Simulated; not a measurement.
# CH4N2OSi: a spread of methods and bases

Aim: run CH4N2OSi under a spread of inputs, and see what each costs and gives.

Computed with an electronic-structure code, Gaussian basis. Level: the settings change from run to run.

## (1) The relaxed structure

The structure was relaxed beforehand with PBE0-D4 in a triple-zeta def2 set.

SMILES `OC1=N[SiH2]N1`, 9 atoms, charge 0, spin multiplicity 1.

Atoms are counted from 1 here; the program's logs count them from 0.

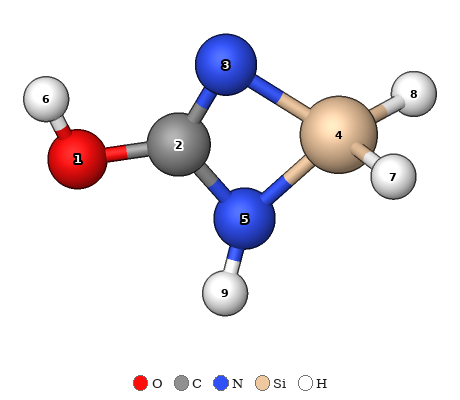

The geometry (oxygen red, carbon grey, nitrogen blue, silicon light orange, hydrogen white); atoms are numbered from 1 in the order of the file.

## (2) wB97/aug-cc-pVDZ

Options: atoms shaken by 0.08 Å, a point charge of 2.00 e beside it.

in.yaml

```yaml
crystal:
  periodic: [false, false, false]
  atoms:
    - {symbol: O, position_ang: [-0.376259, 1.974773, -0.065835]}
    - {symbol: C, position_ang: [-0.276906, 0.548436, -0.202058]}
    - {symbol: N, position_ang: [-0.012117, 0.106323, -1.209512]}
    - {symbol: Si, position_ang: [0.325427, -1.233842, -0.238511]}
    - {symbol: N, position_ang: [-0.161572, -0.272364, 1.029353]}
    - {symbol: H, position_ang: [-0.354725, 2.360357, -0.823870]}
    - {symbol: H, position_ang: [1.689189, -1.639028, -0.066704]}
    - {symbol: H, position_ang: [-0.741558, -2.562447, -0.338868]}
    - {symbol: H, position_ang: [0.048203, 0.384694, 2.014209]}
basis:
  gaussian: {orbitals: aug-cc-pVDZ, point_charges: [{charge: 2.00, position_ang: [6.064, 0.092, 0.616]}]}
hamiltonian: {xc: {name: wB97}}
output: {forces: true}
```

On the command line:

```bash
$ dft run in.yaml --threads 2 --pin off --events-out ev --progress --plain --max-ram 4352MiB
```

Standard output:

```text
Functional definition: wB97
  name "wB97"
  cite "Chai & Head-Gordon, J. Chem. Phys. 128, 084106 (2008) doi:10.1063/1.2834918"
  cite "Becke, J. Chem. Phys. 107, 8554 (1997) doi:10.1063/1.475007"
  parameter omega = 0.4/bohr
  parameter cx1 = 1.13116
  parameter cx2 = -2.74915
  parameter cx3 = 12.0900
  parameter cx4 = -5.71642
  parameter css1 = -2.55352
  parameter css2 = 11.8926
  parameter css3 = -26.9452
  parameter css4 = 17.0927
  parameter cos1 = 3.99051
  parameter cos2 = -17.0066
  parameter cos3 = 1.07292
  parameter cos4 = 8.88211
  # The coefficients of nought are those of the uniform gas.
  exchange = spin_sum(e_x_unif_sr(omega)*poly(b97_u_x, 1, cx1, cx2, cx3, cx4)) + exact_x_lr(omega)
  correlation = spin_sum(e_c_pw_same_spin*poly(b97_u_same, 1, css1, css2, css3, css4))
      + integral(e_c_pw_opposite_spin*poly(b97_u_opposite, 1, cos1, cos2, cos3, cos4))
1440 factors; their error is unknown
745 factors; integrals over basis functions are off by at most 1.0e-5 eV
mean field evaluation 1: about -13995.0758 eV, gradient 6.2e1 eV
mean field evaluation 2: about -13997.6730 eV, gradient 5.2e1 eV
mean field evaluation 4: about -14002.5674 eV, gradient 1.9e0 eV
mean field evaluation 8: about -14002.5774 eV, gradient 4.8e-2 eV
mean field evaluation 16: about -14002.5104 eV, gradient 8.8e-5 eV
mean field -14002.51044426 eV, -514.5827675840 hartree, gradient 8.8e-5 eV, S^2 0.000000; 0 other end points of the search recorded, 0 dependent functions left out
the calculation of the forces begins
reference -14002.51042277 eV, -514.5827667944 hartree; 23, 23 occupied and 132, 132 virtual orbitals, 1440 factors
Total energy: -14002.51042277 eV, -514.5827667944 hartree
Atom 0 at    -0.376259     1.974773    -0.065835 Å, force    -0.727571    -5.651291     9.788811 eV/Å
Atom 1 at    -0.276906     0.548436    -0.202058 Å, force    -2.807328    11.891431    13.951151 eV/Å
Atom 2 at    -0.012117     0.106323    -1.209512 Å, force     3.001815    -6.529216   -14.366732 eV/Å
Atom 3 at     0.325427    -1.233842    -0.238511 Å, force    -1.387362    -8.128530    -0.482440 eV/Å
Atom 4 at    -0.161572    -0.272364     1.029353 Å, force    -0.776468     6.395777     4.096341 eV/Å
Atom 5 at    -0.354725     2.360357    -0.823870 Å, force     0.117395     3.576427    -8.315450 eV/Å
Atom 6 at     1.689189    -1.639028    -0.066704 Å, force     1.545248    -0.354485    -0.298542 eV/Å
Atom 7 at    -0.741558    -2.562447    -0.338868 Å, force     1.946530     1.925579    -0.140699 eV/Å
Atom 8 at     0.048203     0.384694     2.014209 Å, force    -0.839639    -3.109873    -4.193550 eV/Å
Dipole moment:    -0.145392    -0.028337     0.154798 e Å
```

Run time: 9 s. Hardware: 2 threads of Arm Neoverse V1, shared host; peak memory 0.37 GiB.

Largest force 18.545 eV/Å, dipole 1.03 D.

## (3) r2SCAN0/6-31G

Set apart from the defaults: charge +1, multiplicity 2, a grid of angular degree 23.

in.yaml

```yaml
crystal:
  periodic: [false, false, false]
  atoms:
    - {symbol: O, position_ang: [-0.448268, 2.032339, 0.018982]}
    - {symbol: C, position_ang: [-0.214531, 0.734255, -0.129936]}
    - {symbol: N, position_ang: [-0.013768, 0.101493, -1.244430]}
    - {symbol: Si, position_ang: [0.287314, -1.290495, -0.228825]}
    - {symbol: N, position_ang: [-0.186668, -0.084875, 0.979397]}
    - {symbol: H, position_ang: [-0.422269, 2.415119, -0.868179]}
    - {symbol: H, position_ang: [1.693173, -1.746866, -0.118290]}
    - {symbol: H, position_ang: [-0.623162, -2.454599, -0.332085]}
    - {symbol: H, position_ang: [0.016580, 0.247329, 1.906366]}
basis:
  gaussian: {orbitals: 6-31G, final_grid: {core_spheres: 8, valence_spheres: 7, degree: 23}}
total_charge: 1
magnetization: {spin_polarized: true, initial_magnetization: 1}
hamiltonian: {xc: {name: r2SCAN0}}
output: {forces: true}
```

Same command.

Standard output:

```text
Functional definition: r2SCAN0
  name "r2SCAN0"
  cite "Bursch, Neugebauer, Ehlert & Grimme, J. Chem. Phys. 156, 134105 (2022) doi:10.1063/5.0086040"
  cite "Furness, Kaplan, Ning, Perdew & Sun, J. Phys. Chem. Lett. 11, 8208 (2020) doi:10.1021/acs.jpclett.0c02405"
  cite "Furness, Kaplan, Ning, Perdew & Sun, J. Phys. Chem. Lett. 11, 9248 (2020) doi:10.1021/acs.jpclett.0c03077"
  parent r2scan
  parameter a = 0.25
  parameter k0 = 0.174
  parameter k1 = 0.065
  parameter a1 = 4.9479
  exchange = (1 - a)*r2scan_x(k0 = k0, k1 = k1, a1 = a1) + a*exact_x
  correlation = r2scan_c
734 factors; integrals over basis functions are off by at most 2.4e-4 eV
mean field evaluation 1: about -13970.0245 eV, gradient 5.8e1 eV
mean field evaluation 2: about -13922.4694 eV, gradient 9.8e1 eV
mean field evaluation 4: about -13985.5812 eV, gradient 1.9e1 eV
mean field evaluation 8: about -13987.7077 eV, gradient 9.4e-1 eV
mean field evaluation 16: about -13987.7178 eV, gradient 2.0e-2 eV
mean field evaluation 32: about -13987.5866 eV, gradient 1.6e0 eV
mean field -13987.71785287 eV, -514.0391498774 hartree, gradient 1.7e-5 eV, S^2 0.787242; 2 other end points of the search recorded, 0 dependent functions left out
the calculation of the forces begins
reference -13987.71785985 eV, -514.0391501339 hartree; 23, 22 occupied and 34, 35 virtual orbitals, 734 factors
Total energy: -13987.71785985 eV, -514.0391501339 hartree
Atom 0 at    -0.448268     2.032339     0.018982 Å, force     0.244496    -1.250388    -0.439629 eV/Å
Atom 1 at    -0.214531     0.734255    -0.129936 Å, force    -2.035696     4.574784     4.704229 eV/Å
Atom 2 at    -0.013768     0.101493    -1.244430 Å, force     0.311064     0.464457    -3.456333 eV/Å
Atom 3 at     0.287314    -1.290495    -0.228825 Å, force     1.529302    -7.784446     0.062841 eV/Å
Atom 4 at    -0.186668    -0.084875     0.979397 Å, force     0.646017     2.285970    -0.902112 eV/Å
Atom 5 at    -0.422269     2.415119    -0.868179 Å, force    -0.147373     1.093945    -0.358911 eV/Å
Atom 6 at     1.693173    -1.746866    -0.118290 Å, force     0.050258     0.342484    -0.064635 eV/Å
Atom 7 at    -0.623162    -2.454599    -0.332085 Å, force    -0.165802     0.265963    -0.072312 eV/Å
Atom 8 at     0.016580     0.247329     1.906366 Å, force    -0.432267     0.007231     0.526862 eV/Å
Dipole moment:     0.165845    -0.196404     0.289742 e Å
```

It took 3.2 s on 2 threads of Arm Neoverse V1, shared host.

Largest force 7.933 eV/Å, ⟨S²⟩ 0.787.

## (4) BLYP/6-31G

This run has density fitting with cc-pVTZ-jkfit, D3(BJ) with three-body dispersion.

Changes to in.yaml since step 3:

```diff
@@ -13,6 +13,3 @@
 basis:
-  gaussian: {orbitals: 6-31G, final_grid: {core_spheres: 8, valence_spheres: 7, degree: 23}}
-total_charge: 1
-magnetization: {spin_polarized: true, initial_magnetization: 1}
-hamiltonian: {xc: {name: r2SCAN0}}
-output: {forces: true}
+  gaussian: {orbitals: 6-31G, fitting: {mean_field: cc-pVTZ-jkfit}}
+hamiltonian: {xc: {name: BLYP}, dispersion: d3bjatm}
```

The command is unchanged.

Standard output:

```text
Functional definition: BLYP
  name "BLYP"
  cite "Becke, Phys. Rev. A 38, 3098 (1988) doi:10.1103/PhysRevA.38.3098"
  cite "Lee, Yang & Parr, Phys. Rev. B 37, 785 (1988) doi:10.1103/PhysRevB.37.785"
  parameter beta = 0.0042
  parameter a = 0.04918
  parameter b = 0.132
  parameter c = 0.2533
  parameter d = 0.349
  exchange = b88_x(beta = beta)
  correlation = lyp_c(a = a, b = b, c = c, d = d)
557 factors; integrals over basis functions are off by at most 2.4e-3 eV
mean field evaluation 1: about -13986.8738 eV, gradient 8.2e1 eV
mean field evaluation 2: about -13940.3986 eV, gradient 1.5e2 eV
mean field evaluation 4: about -13999.8700 eV, gradient 1.6e1 eV
mean field evaluation 8: about -14000.3779 eV, gradient 1.4e-1 eV
mean field evaluation 16: about -14000.3775 eV, gradient 2.1e-5 eV
mean field -14000.37745115 eV, -514.5043815329 hartree, gradient 2.1e-5 eV, S^2 0.000000; 0 other end points of the search recorded, 0 dependent functions left out
reference -14000.37774886 eV, -514.5043924738 hartree; 23, 23 occupied and 34, 34 virtual orbitals, 557 factors
Total energy: -14000.78044125 eV, -514.5191911461 hartree
```

It took 0.75 s on 2 threads of Arm Neoverse V1, shared host.

## (5) LC-wPBE/6-31G*

This run has a grid of angular degree 11, a point charge of 2.00 e beside it.

Changes to in.yaml since step 4:

```diff
@@ -13,3 +13,3 @@
 basis:
-  gaussian: {orbitals: 6-31G, fitting: {mean_field: cc-pVTZ-jkfit}}
-hamiltonian: {xc: {name: BLYP}, dispersion: d3bjatm}
+  gaussian: {orbitals: "6-31G*", final_grid: {core_spheres: 5, valence_spheres: 4, degree: 11}, point_charges: [{charge: 2.00, position_ang: [6.223, 0.663, 0.407]}]}
+hamiltonian: {xc: {name: LC-wPBE}}
```

Launched as before.

Standard output:

```text
Functional definition: LC-wPBE
  name "LC-wPBE"
  cite "Vydrov & Scuseria, J. Chem. Phys. 125, 234109 (2006) doi:10.1063/1.2409292"
  cite "Heyd & Scuseria, J. Chem. Phys. 120, 7274 (2004) doi:10.1063/1.1668634"
  cite "Ernzerhof & Perdew, J. Chem. Phys. 109, 3313 (1998) doi:10.1063/1.476928"
  cite "Perdew, Burke & Ernzerhof, Phys. Rev. Lett. 77, 3865 (1996) doi:10.1103/PhysRevLett.77.3865"
  parent pbe
  parameter omega = 0.4/bohr
  exchange = pbe_x_sr(omega) + exact_x_lr(omega)
  correlation = pbe_c
1036 factors; their error is unknown
324 factors; integrals over basis functions are off by at most 1.1e-5 eV
mean field evaluation 1: about -13993.4729 eV, gradient 5.7e1 eV
mean field evaluation 2: about -13994.9657 eV, gradient 5.2e1 eV
mean field evaluation 4: about -13999.8019 eV, gradient 2.9e0 eV
mean field evaluation 8: about -13999.8141 eV, gradient 7.3e-2 eV
mean field evaluation 16: about -13999.7334 eV, gradient 1.9e-4 eV
mean field -13999.73336003 eV, -514.4807116210 hartree, gradient 6.6e-5 eV, S^2 0.000000; 0 other end points of the search recorded, 0 dependent functions left out
reference -13999.73336003 eV, -514.4807116212 hartree; 23, 23 occupied and 64, 64 virtual orbitals, 1036 factors
Total energy: -13999.73336003 eV, -514.4807116212 hartree
```

Run time: 0.8 s. Hardware: 2 threads of Arm Neoverse V1, shared host.

(Continued in part 2 of 2.)
